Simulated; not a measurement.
Run report: HF, geometry relaxation

System: HF.
Method: RKS PBE0-D4/def2-TZVP.

Figures and captions count atoms from 1; the log counts them from 0 in places.

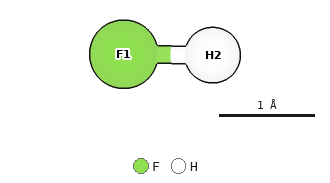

The starting structure (ball-and-stick view, seen on its broad side; atoms are numbered from 1 in the order of the input).

Input file:
```yaml
crystal:
  periodic: [false, false, false]
  atoms:
    - {symbol: F, position_ang: [1.107919, 0.611432, -3.935766]}
    - {symbol: H, position_ang: [0.873282, 0.381597, -3.056938]}
basis:
  gaussian: {orbitals: def2-TZVP}
hamiltonian: {xc: pbe0, dispersion: d4}
relax: {f_tol: 0.005, max_steps: 200}
```

Run as:
```bash
dft run in.yaml --threads 4 --pin off --events-out ev --progress --plain --max-ram 9574MiB
```

Output:
```
Functional definition: PBE0
  name "PBE0"
  cite "Adamo & Barone, J. Chem. Phys. 110, 6158 (1999) doi:10.1063/1.478522"
  cite "Perdew, Burke & Ernzerhof, Phys. Rev. Lett. 77, 3865 (1996) doi:10.1103/PhysRevLett.77.3865"
  parent pbe
  parameter a = 0.25
  parameter kappa = 0.804
  parameter beta = 0.06672455060314922
  exchange = (1 - a)*pbe_x(kappa = kappa, mu = beta*pi^2/3) + a*exact_x
  correlation = pbe_c(beta = beta)
200 factors; their error is unknown
mean field evaluation 1: about -2730.4103 eV, gradient 3.1e1 eV
mean field evaluation 2: about -2729.0841 eV, gradient 4.6e1 eV
mean field evaluation 4: about -2731.7794 eV, gradient 1.3e-1 eV
mean field evaluation 8: about -2731.7921 eV, gradient 1.1e-2 eV
mean field -2731.79212531 eV, -100.3915089301 hartree, gradient 6.8e-6 eV, S^2 0.000000; 0 other end points of the search recorded, 0 dependent functions left out
the calculation of the forces begins
reference -2731.79213401 eV, -100.3915092498 hartree; 5, 5 occupied and 32, 32 virtual orbitals, 200 factors
relax step   1: F+E_penalty+E_count = -2731.79364455 eV  Δ(F+E_penalty+E_count) = +0.000e0 eV  max|allowed force component| = 9.666e-1 eV/Å  Δτ_max = 0.0000 Å  (21 SCF iters, accepted)
these checks for a lower state are left out or cut short: starts, cluster_reference, orbital_swaps, neighbouring_geometries, increment
200 factors; their error is unknown
mean field evaluation 16: about -2731.7886 eV, gradient 2.2e-3 eV
mean field -2731.80125434 eV, -100.3918444155 hartree, gradient 2.4e-5 eV, S^2 0.000000; 0 other end points of the search recorded, 0 dependent functions left out
the calculation of the forces begins
reference -2731.80126283 eV, -100.3918447277 hartree; 5, 5 occupied and 32, 32 virtual orbitals, 200 factors
relax step   2: F+E_penalty+E_count = -2731.80276889 eV  Δ(F+E_penalty+E_count) = -9.124e-3 eV  max|allowed force component| = 2.156e-1 eV/Å  Δτ_max = 0.0072 Å  (25 SCF iters, accepted)
these checks for a lower state are left out or cut short: starts, cluster_reference, orbital_swaps, neighbouring_geometries, increment
200 factors; their error is unknown
mean field -2731.80169900 eV, -100.3918607565 hartree, gradient 2.5e-5 eV, S^2 0.000000; 0 other end points of the search recorded, 0 dependent functions left out
the calculation of the forces begins
reference -2731.80170743 eV, -100.3918610664 hartree; 5, 5 occupied and 32, 32 virtual orbitals, 200 factors
relax step   3: F+E_penalty+E_count = -2731.80321223 eV  Δ(F+E_penalty+E_count) = -4.433e-4 eV  max|allowed force component| = 1.048e-2 eV/Å  Δτ_max = 0.0020 Å  (25 SCF iters, accepted)
these checks for a lower state are left out or cut short: starts, cluster_reference, orbital_swaps, neighbouring_geometries, increment
200 factors; their error is unknown
mean field evaluation 32: about -2731.7890 eV, gradient 2.0e-5 eV
mean field -2731.80169947 eV, -100.3918607739 hartree, gradient 2.5e-5 eV, S^2 0.000000; 0 other end points of the search recorded, 0 dependent functions left out
the calculation of the forces begins
reference -2731.80170791 eV, -100.3918610840 hartree; 5, 5 occupied and 32, 32 virtual orbitals, 200 factors
relax step   4: F+E_penalty+E_count = -2731.80321280 eV  Δ(F+E_penalty+E_count) = -5.743e-7 eV  max|allowed force component| = 6.969e-3 eV/Å  Δτ_max = 0.0002 Å  (25 SCF iters, accepted)
these checks for a lower state are left out or cut short: starts, cluster_reference, orbital_swaps, neighbouring_geometries, increment
200 factors; their error is unknown
mean field -2731.80169997 eV, -100.3918607921 hartree, gradient 2.5e-5 eV, S^2 0.000000; 0 other end points of the search recorded, 0 dependent functions left out
the calculation of the forces begins
reference -2731.80170840 eV, -100.3918611022 hartree; 5, 5 occupied and 32, 32 virtual orbitals, 200 factors
relax step   5: F+E_penalty+E_count = -2731.80321326 eV  Δ(F+E_penalty+E_count) = -4.562e-7 eV  max|allowed force component| = 1.920e-6 eV/Å  Δτ_max = 0.0001 Å  (25 SCF iters, accepted)
200 factors; their error is unknown
mean field evaluation 64: about -2731.8017 eV, gradient 1.7e-4 eV
```

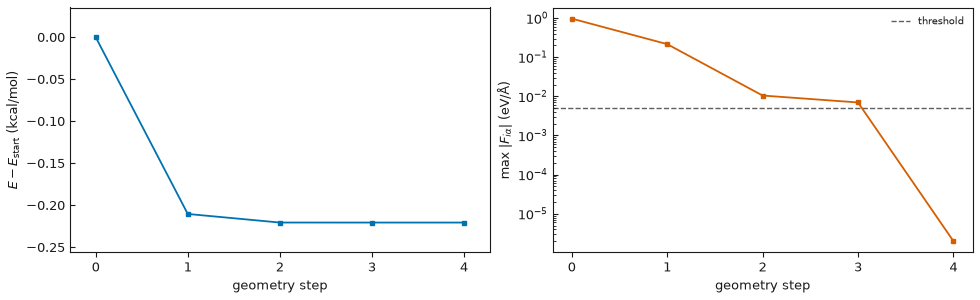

Progress of the relaxation, step by step (the first geometry is step 0 here and step 1 in the log). The largest moves after the best rigid fit, 0.009 Å, are those of F1 and H2. By element the largest moves are H 0.009 Å, F 0.009 Å. Among the contacts that change: F1–H2 0.938 → 0.920 Å. Over 4 geometry steps the energy falls by 0.22 kcal/mol. The largest force component goes from 0.97 to under 0.0001 eV/Å. (Atoms are counted from 1 in the order of the input.)

```
mean field -2731.80169997 eV, -100.3918607921 hartree, gradient 2.5e-5 eV, S^2 0.000000; 1 other end points of the search recorded, 0 dependent functions left out
the calculation of the forces begins
reference -2731.80170840 eV, -100.3918611022 hartree; 5, 5 occupied and 32, 32 virtual orbitals, 200 factors
Total energy: -2731.80322170 eV, -100.3919167147 hartree
Atom 0 at     1.105650     0.609209    -3.927267 Å, force    -0.000001    -0.000001     0.000002 eV/Å
Atom 1 at     0.875551     0.383820    -3.065437 Å, force     0.000001     0.000001    -0.000002 eV/Å
Dipole moment:    -0.100243    -0.098192     0.375459 e Å
```

Trajectory as extended XYZ (Å, eV, eV/Å), 5 frames, from step=1 to step=5:
```
2
Properties=species:S:1:pos:R:3:forces:R:3 step=1 energy=-2731.79365
F     1.1079    0.6114   -3.9358   -0.2581  -0.2528   0.9666
H     0.8733    0.3816   -3.0569    0.2581   0.2528  -0.9666
2
Properties=species:S:1:pos:R:3:forces:R:3 step=2 energy=-2731.80277
F     1.1061    0.6097   -3.9291   -0.0576  -0.0564   0.2156
H     0.8751    0.3833   -3.0636    0.0576   0.0564  -0.2156
2
Properties=species:S:1:pos:R:3:forces:R:3 step=3 energy=-2731.80321
F     1.1056    0.6092   -3.9272    0.0028   0.0027  -0.0105
H     0.8756    0.3838   -3.0655   -0.0028  -0.0027   0.0105
2
Properties=species:S:1:pos:R:3:forces:R:3 step=4 energy=-2731.80321
F     1.1057    0.6092   -3.9273   -0.0019  -0.0018   0.0070
H     0.8755    0.3838   -3.0654    0.0019   0.0018  -0.0070
2
Properties=species:S:1:pos:R:3:forces:R:3 step=5 energy=-2731.80321
F     1.1057    0.6092   -3.9273    0.0000   0.0000   0.0000
H     0.8756    0.3838   -3.0654    0.0000   0.0000   0.0000
```

Summary:

```json
{"quantity": "outcome", "value": "converged"}
{"quantity": "total energy", "value": "−2731.8032 eV"}
{"quantity": "mean-field energy", "value": "−2731.8017 eV"}
{"quantity": "dispersion energy", "value": "−0.0015 eV"}
{"quantity": "SCF solution under orbital rotations", "value": "stable"}
{"quantity": "largest force (length of the vector) at the end", "value": "under 0.001 eV/Å"}
{"quantity": "dipole moment", "value": "1.93 D"}
{"quantity": "hardware", "value": "4 threads of Arm Neoverse V1, 23 GiB of memory available, shared host"}
{"quantity": "wall time", "value": "0.65 s (CPU time 1.7 s)"}
{"quantity": "peak memory", "value": "0.48 GiB"}
```
